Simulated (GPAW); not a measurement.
# What local fields do to SiC

Moissanite (SiC), hexagonal, space group P6₃mc (No. 186); a = 3.076 Å and c = 5.048 Å. The response was computed with PBE in GPAW, in the random-phase approximation with local fields, on a mesh of 15 × 15 × 8 k-points, with Lorentzian lines of 0.24 eV full width, widened afterwards by a Gaussian of 0.38 eV to dampen the ripples of the k-mesh. The field points across the optic axis.

The dashed curve comes from the same bands and matrix elements, but takes the inner field as uniform.

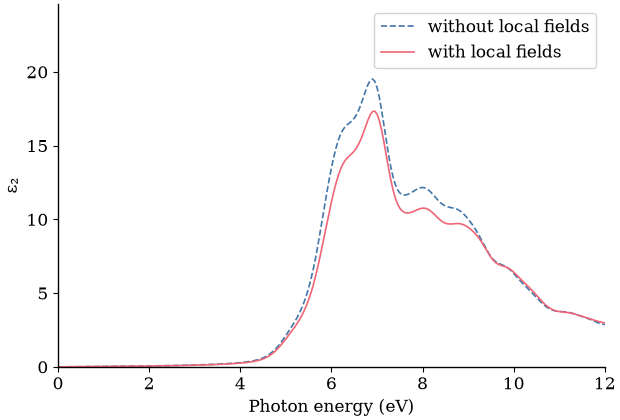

Local fields take the electrons' dielectric constant ε∞ from 7.02 to 6.54, a change of −6.8 %. Over the range shown they shrink the area under ε₂ by 9 %. The tallest peak of ε₂ stays near 7.0 eV while its height goes from 19.5 to 17.3.

Small bumps, above all near the onset, can be left over from the k-mesh. The attraction between electron and hole is left out; it would move strength to lower energies. The smallest gap of all, 2.31 eV on the mesh, is indirect; the weak absorption that sets in there needs phonons and is missing here. PBE as a rule gives too small gaps, so direct absorption probably starts at a higher energy in the real crystal. SiC occurs in many stackings of the same layers; this is one of them.

Measured cost of this study's runs, whether or not they are used above (GPAW, PBE, SiC, 4 atoms, cutoff 550 eV), all on 1 thread of Arm Neoverse V1, shared host:

| run | k-mesh | local-field cutoff | wall time |
| --- | --- | --- | --- |
| SCF | 9×9×5 | – | 17 s |
| states at fixed density | 15×15×8 | – | 4.1 min |
| dielectric function | 15×15×8 | 70 eV | 23 s |

Each time is that of one step. Some steps read the files of earlier runs, which need not all be listed here.
